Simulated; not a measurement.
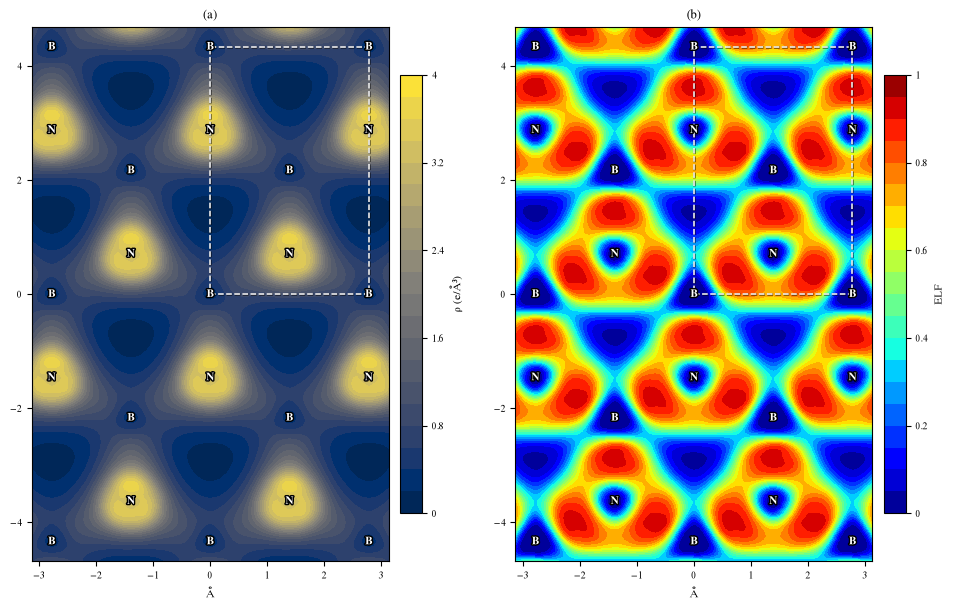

Figure 1: BN. (a) valence pseudo-density; (b) electron localisation function on the (001) plane of the conventional cell.

Space group Cmcm; changed on purpose from its base cell (normal strain along x +0.1100, normal strain along z +0.1100); computed pressure about −25 GPa in this cell; PAW files of the earlier set (soft_1).

All numbers below come from an electronic-structure code, DFT PBEsol, scalar-relativistic, plane waves, PAW.

Core electrons are frozen (PAW), and the valence fields are smoothed inside the atomic spheres.

```
B N
1.0
     2.77919    0.00000    0.00000
     0.00000    4.33667    0.00000
     0.00000    0.00000    7.80785
B N
4 4
Direct
  0.00000 0.34611 0.25000
  0.50000 0.84611 0.25000
  0.50000 0.15389 0.75000
  0.00000 0.65389 0.75000
  0.00000 0.31713 0.75000
  0.50000 0.81713 0.75000
  0.50000 0.18287 0.25000
  0.00000 0.68287 0.25000
```

What does the map show?

Answer. The section cuts through B and N sites.
B–N (1.46 Å): the density is about 1.8 e/Å³ at the midpoint; the ELF peaks at about 0.95 between the atoms: a polar covalent bond.
B–N (1.56 Å): the density is about 1.4 e/Å³ at the midpoint; the ELF peaks at about 0.90 between the atoms, as expected for a polar covalent bond.
Between the atoms the lowest density in this plane is 0.11 e/Å³.

Metal or insulator at this level of theory?

Answer. It is gapped, with a Kohn–Sham gap of 4.0 eV on the k-point mesh (the band edges may lie off the mesh, which would make the gap smaller).

Time and hardware: the PBEsol relaxation behind this (4 atoms in its input) took 6.9 s of wall time on one thread of AMD EPYC 9R45 (Zen 5), with a peak memory of 0.43 GiB. The command was `dft run input.yaml --threads 1 --pin off --max-ram 2048MiB --backend cpu --events-out ev --progress --plain --runs-dir out`. The host was shared, and the program was a development build.
